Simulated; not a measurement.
# SnH4S4: single points with varied inputs

Aim: run SnH4S4 under a spread of inputs, and see what each costs and gives.

Method: the settings change from run to run; program: unnamed code, Gaussian basis.

## 1. The geometry

The structure was relaxed beforehand with PBE0-D4 in a triple-zeta def2 set. Sn takes a core potential in def2 sets; no spin-orbit term is included.

SMILES `[SH][Sn]([SH])([SH])[SH]`, 9 atoms, charge 0, spin multiplicity 1.

Atoms are counted from 1 here; the program's logs count them from 0.

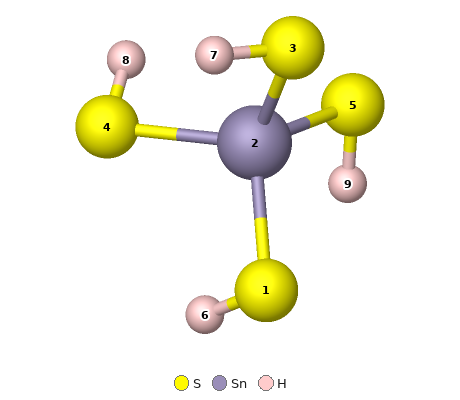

The geometry (sulfur yellow, tin purple, hydrogen pink); atoms are numbered from 1 in the order of the file.

## 2. B2GP-PLYP/def2-TZVP

Input file in.yaml:

```yaml
crystal:
  periodic: [false, false, false]
  atoms:
    - {symbol: S, position_ang: [-0.407334, 1.979542, -1.303424]}
    - {symbol: Sn, position_ang: [0.248178, 0.135520, 0.073969]}
    - {symbol: S, position_ang: [2.624265, -0.057135, 0.191026]}
    - {symbol: S, position_ang: [-0.782577, -1.775338, -0.942363]}
    - {symbol: S, position_ang: [-0.406637, 0.399190, 2.358939]}
    - {symbol: H, position_ang: [-1.563257, 1.376586, -1.633654]}
    - {symbol: H, position_ang: [2.681473, -0.694457, -0.991382]}
    - {symbol: H, position_ang: [-0.775049, -2.462256, 0.213323]}
    - {symbol: H, position_ang: [-1.530664, 1.052148, 2.016466]}
basis:
  gaussian: {orbitals: def2-TZVP}
hamiltonian: {xc: {name: B2GP-PLYP}}
```

Command:

```bash
> dft run in.yaml --threads 2 --pin off --events-out ev --progress --plain --max-ram 32768MiB --backend cpu
```

Standard output:

```text
Functional definition: B2GP-PLYP
  name "B2GP-PLYP"
  cite "Karton, Tarnopolsky, Lamère, Schatz & Martin, J. Phys. Chem. A 112, 12868 (2008) doi:10.1021/jp801805p"
  cite "Becke, Phys. Rev. A 38, 3098 (1988) doi:10.1103/PhysRevA.38.3098"
  cite "Lee, Yang & Parr, Phys. Rev. B 37, 785 (1988) doi:10.1103/PhysRevB.37.785"
  parameter a = 0.65
  parameter c = 0.36
  exchange = (1 - a)*b88_x + a*exact_x
  correlation = (1 - c)*lyp_c + c*(mp2_os + mp2_ss)
1548 factors; integrals over basis functions are off by at most 9.9e-4 eV
mean field evaluation 1: about -49203.3627 eV, gradient 2.4e1 eV
mean field evaluation 2: about -49203.5652 eV, gradient 2.4e1 eV
mean field evaluation 4: about -49205.3615 eV, gradient 2.9e0 eV
mean field evaluation 8: about -49205.3951 eV, gradient 6.9e-2 eV
mean field evaluation 16: about -49205.3951 eV, gradient 4.4e-5 eV
mean field -49205.39512635 eV, -1808.2649182787 hartree, gradient 5.4e-6 eV, S^2 0.000000; 0 other end points of the search recorded, 0 dependent functions left out
24 core orbitals not correlated: weight in the atoms' cores, before any rotation towards them, 1.000 or more for the frozen orbitals, at most 0.000 for the correlated occupied ones
reference -49205.39526248 eV, -1808.2649232813 hartree; 21, 21 occupied and 177, 177 virtual orbitals, 1548 factors
second order -31.73478541 eV of doubles, -0.00000000 eV of singles
Total energy: -49216.81978523 eV, -1808.6847667484 hartree
```

It took 13 s on 2 threads of AMD EPYC 7R13, shared host; peak memory 0.66 GiB.

## 3. B3LYP5/def2-TZVP

Set apart from the defaults: charge +1, multiplicity 2, restricted open-shell orbitals, the search for lower states set to light.

in.yaml, as its differences from that of step 2:

```diff
@@ -14,2 +14,5 @@
   gaussian: {orbitals: def2-TZVP}
-hamiltonian: {xc: {name: B2GP-PLYP}}
+total_charge: 1
+magnetization: {spin_polarized: false, initial_magnetization: 1}
+hamiltonian: {xc: {name: B3LYP5}}
+scf: {lower_state_search: light}
```

Launched as before.

Standard output (excerpt; [...] marks lines left out):

```text
Functional definition: B3LYP5
  name "B3LYP5"
  cite "Stephens, Devlin, Chabalowski & Frisch, J. Phys. Chem. 98, 11623 (1994) doi:10.1021/j100096a001"
  cite "Becke, Phys. Rev. A 38, 3098 (1988) doi:10.1103/PhysRevA.38.3098"
  cite "Lee, Yang & Parr, Phys. Rev. B 37, 785 (1988) doi:10.1103/PhysRevB.37.785"
  cite "Vosko, Wilk & Nusair, Can. J. Phys. 58, 1200 (1980) doi:10.1139/p80-159"
[...]
1692 factors; their error is unknown
[...]
mean field -49228.33584704 eV, -1809.1079742142 hartree, gradient 3.2e-5 eV, S^2 0.750000; 11 other end points of the search recorded, 0 dependent functions left out
reference -49228.33613816 eV, -1809.1079849127 hartree; 45, 44 occupied and 177, 178 virtual orbitals, 1692 factors
Total energy: -49228.33613816 eV, -1809.1079849127 hartree
```

Wall time 1.9 min (2 threads of AMD EPYC 7R13, shared host); peak memory 1.2 GiB.

## 4. B97M-V/def2-TZVPD

in.yaml, as its differences from that of step 3:

```diff
@@ -13,6 +13,3 @@
 basis:
-  gaussian: {orbitals: def2-TZVP}
-total_charge: 1
-magnetization: {spin_polarized: false, initial_magnetization: 1}
-hamiltonian: {xc: {name: B3LYP5}}
-scf: {lower_state_search: light}
+  gaussian: {orbitals: def2-TZVPD}
+hamiltonian: {xc: {name: B97M-V}}
```

Command:

```bash
> dft run in.yaml --threads 2 --pin off --events-out ev --progress --plain --max-ram 32768MiB --backend cuda --devices 0, --max-vram 18GiB
```

Standard output (excerpt; [...] marks lines left out):

```text
Functional definition: B97M-V
  name "B97M-V"
  cite "Mardirossian & Head-Gordon, J. Chem. Phys. 142, 074111 (2015) doi:10.1063/1.4907719"
  cite "Becke, J. Chem. Phys. 107, 8554 (1997) doi:10.1063/1.475007"
  cite "Vydrov & Van Voorhis, J. Chem. Phys. 133, 244103 (2010) doi:10.1063/1.3521275"
  # Of w^i u^j: cxij and so on, Table III.
[...]
  gx(w, u) = cx00 + cx01*u + cx02*u^2 + (cx10 + cx11*u)*w
  gss(w, u) = css00 + css02*u^2 + css10*w + (css32*w^3 + css42*w^4)*u^2
  gos(w, u) = cos00 + cos01*u + cos03*u^3 + cos10*w + cos32*w^3*u^2
[...]
      + integral(e_c_pw_mod_opposite_spin*gos(b97_w_opposite, b97_u_opposite)) + vv10(b, c)
1780 factors; their error is unknown
[...]
mean field -49232.15620880 eV, -1809.2483699192 hartree, gradient 5.6e-5 eV, S^2 0.000000; 0 other end points of the search recorded, 0 dependent functions left out
reference -49232.15633862 eV, -1809.2483746902 hartree; 45, 45 occupied and 231, 231 virtual orbitals, 1780 factors
Total energy: -49232.15633862 eV, -1809.2483746902 hartree
```

Run time: 7 s. Hardware: 1 × H100 (card shared with other runs) with 2 threads of AMD EPYC 7R13, shared host; peak host memory 0.89 GiB.

## 5. B3LYP/def2-mTZVP

This run has coordinates scaled by 0.96, density fitting with def2-universal-jkfit, the search for lower states set to off.

Input file in.yaml:

```yaml
crystal:
  periodic: [false, false, false]
  atoms:
    - {symbol: S, position_ang: [-0.391040, 1.900360, -1.251287]}
    - {symbol: Sn, position_ang: [0.238251, 0.130099, 0.071010]}
    - {symbol: S, position_ang: [2.519295, -0.054849, 0.183385]}
    - {symbol: S, position_ang: [-0.751273, -1.704325, -0.904669]}
    - {symbol: S, position_ang: [-0.390372, 0.383223, 2.264581]}
    - {symbol: H, position_ang: [-1.500727, 1.321523, -1.568308]}
    - {symbol: H, position_ang: [2.574214, -0.666679, -0.951726]}
    - {symbol: H, position_ang: [-0.744047, -2.363765, 0.204790]}
    - {symbol: H, position_ang: [-1.469438, 1.010062, 1.935807]}
basis:
  gaussian: {orbitals: def2-mTZVP, fitting: {mean_field: def2-universal-jkfit}}
hamiltonian: {xc: {name: B3LYP}}
scf: {lower_state_search: off}
output: {forces: true}
```

Command:

```bash
> dft run in.yaml --threads 2 --pin off --events-out ev --progress --plain --max-ram 32768MiB --backend cpu
```

Standard output (excerpt; [...] marks lines left out):

```text
Functional definition: B3LYP
  name "B3LYP"
  cite "Stephens, Devlin, Chabalowski & Frisch, J. Phys. Chem. 98, 11623 (1994) doi:10.1021/j100096a001"
  cite "Becke, Phys. Rev. A 38, 3098 (1988) doi:10.1103/PhysRevA.38.3098"
  cite "Lee, Yang & Parr, Phys. Rev. B 37, 785 (1988) doi:10.1103/PhysRevB.37.785"
  cite "Vosko, Wilk & Nusair, Can. J. Phys. 58, 1200 (1980) doi:10.1139/p80-159"
[...]
802 factors; integrals over basis functions are off by at most 4.6e-1 eV
[...]
mean field -49244.75031943 eV, -1809.7111949483 hartree, gradient 8.7e-6 eV, S^2 0.000000; 0 other end points of the search recorded, 0 dependent functions left out
[...]
reference -49244.75060830 eV, -1809.7112055642 hartree; 45, 45 occupied and 91, 91 virtual orbitals, 802 factors
Total energy: -49244.75060830 eV, -1809.7112055642 hartree
Atom 0 at    -0.391040     1.900360    -1.251287 Å, force     0.999588     2.363769    -0.717481 eV/Å
Atom 1 at     0.238251     0.130099     0.071010 Å, force     0.089595     0.074026     0.018356 eV/Å
Atom 2 at     2.519295    -0.054849     0.183385 Å, force     1.956810     0.683508     1.694867 eV/Å
Atom 3 at    -0.751273    -1.704325    -0.904669 Å, force    -0.872270    -0.678362    -2.401424 eV/Å
Atom 4 at    -0.390372     0.383223     2.264581 Å, force     0.950066    -0.661591     2.396798 eV/Å
Atom 5 at    -1.500727     1.321523    -1.568308 Å, force    -1.674100    -0.725274    -0.555033 eV/Å
Atom 6 at     2.574214    -0.666679    -0.951726 Å, force     0.229297    -0.908043    -1.665700 eV/Å
Atom 7 at    -0.744047    -2.363765     0.204790 Å, force    -0.050290    -1.086934     1.568350 eV/Å
Atom 8 at    -1.469438     1.010062     1.935807 Å, force    -1.628696     0.938901    -0.338733 eV/Å
Dipole moment:    -0.275062    -0.158590    -0.086557 e Å
Checks for a lower state left out: stability, starts, cluster_reference, orbital_swaps, neighbouring_geometries, increment
```

Wall time 2.3 s (2 threads of AMD EPYC 7R13, shared host).

Largest force 2.677 eV/Å, dipole 1.58 D.

## 6. r2SCANh/def2-TZVPP

Set apart from the defaults: D4 dispersion, relativity set to scalar.

Input file in.yaml:

```yaml
crystal:
  periodic: [false, false, false]
  atoms:
    - {symbol: S, position_ang: [-0.407334, 1.979542, -1.303424]}
    - {symbol: Sn, position_ang: [0.248178, 0.135520, 0.073969]}
    - {symbol: S, position_ang: [2.624265, -0.057135, 0.191026]}
    - {symbol: S, position_ang: [-0.782577, -1.775338, -0.942363]}
    - {symbol: S, position_ang: [-0.406637, 0.399190, 2.358939]}
    - {symbol: H, position_ang: [-1.563257, 1.376586, -1.633654]}
    - {symbol: H, position_ang: [2.681473, -0.694457, -0.991382]}
    - {symbol: H, position_ang: [-0.775049, -2.462256, 0.213323]}
    - {symbol: H, position_ang: [-1.530664, 1.052148, 2.016466]}
basis:
  gaussian: {orbitals: def2-TZVPP}
hamiltonian: {xc: {name: r2SCANh}, dispersion: d4, pseudopotentials: {relativity: scalar}}
output: {forces: true}
```

Command:

```bash
> dft run in.yaml --threads 2 --pin off --events-out ev --progress --plain --max-ram 32768MiB --backend cuda --devices 0, --max-vram 18GiB
```

Standard output (excerpt; [...] marks lines left out):

```text
Functional definition: r2SCANh
  name "r2SCANh"
  cite "Bursch, Neugebauer, Ehlert & Grimme, J. Chem. Phys. 156, 134105 (2022) doi:10.1063/5.0086040"
  cite "Furness, Kaplan, Ning, Perdew & Sun, J. Phys. Chem. Lett. 11, 8208 (2020) doi:10.1021/acs.jpclett.0c02405"
  cite "Furness, Kaplan, Ning, Perdew & Sun, J. Phys. Chem. Lett. 11, 9248 (2020) doi:10.1021/acs.jpclett.0c03077"
  parent r2scan
[...]
1775 factors; their error is unknown
[...]
mean field -49347.10173114 eV, -1813.4725399523 hartree, gradient 4.1e-5 eV, S^2 0.000000; 0 other end points of the search recorded, 0 dependent functions left out
[...]
reference -49347.10174292 eV, -1813.4725403852 hartree; 45, 45 occupied and 229, 229 virtual orbitals, 1775 factors
Total energy: -49347.20186941 eV, -1813.4762199660 hartree
Relativity: scalar
Atom 0 at    -0.407334     1.979542    -1.303424 Å, force    -0.113321    -0.032740    -0.056767 eV/Å
Atom 1 at     0.248178     0.135520     0.073969 Å, force    -0.016052    -0.010110    -0.009232 eV/Å
Atom 2 at     2.624265    -0.057135     0.191026 Å, force     0.033003    -0.058544    -0.097464 eV/Å
Atom 3 at    -0.782577    -1.775338    -0.942363 Å, force    -0.020195    -0.090473     0.092355 eV/Å
Atom 4 at    -0.406637     0.399190     2.358939 Å, force    -0.102983     0.069532     0.004000 eV/Å
Atom 5 at    -1.563257     1.376586    -1.633654 Å, force     0.116124     0.053710     0.039377 eV/Å
Atom 6 at     2.681473    -0.694457    -0.991382 Å, force    -0.014898     0.065398     0.113648 eV/Å
Atom 7 at    -0.775049    -2.462256     0.213323 Å, force     0.006053     0.070931    -0.111422 eV/Å
Atom 8 at    -1.530664     1.052148     2.016466 Å, force     0.112269    -0.067705     0.025506 eV/Å
Dipole moment:    -0.231929    -0.134204    -0.071954 e Å
```

Wall time 7.5 s (1 × H100 (card shared with other runs) with 2 threads of AMD EPYC 7R13, shared host); peak host memory 0.89 GiB.

Largest force 0.134 eV/Å, dipole 1.33 D.

(Part 1 of 2 ends here.)
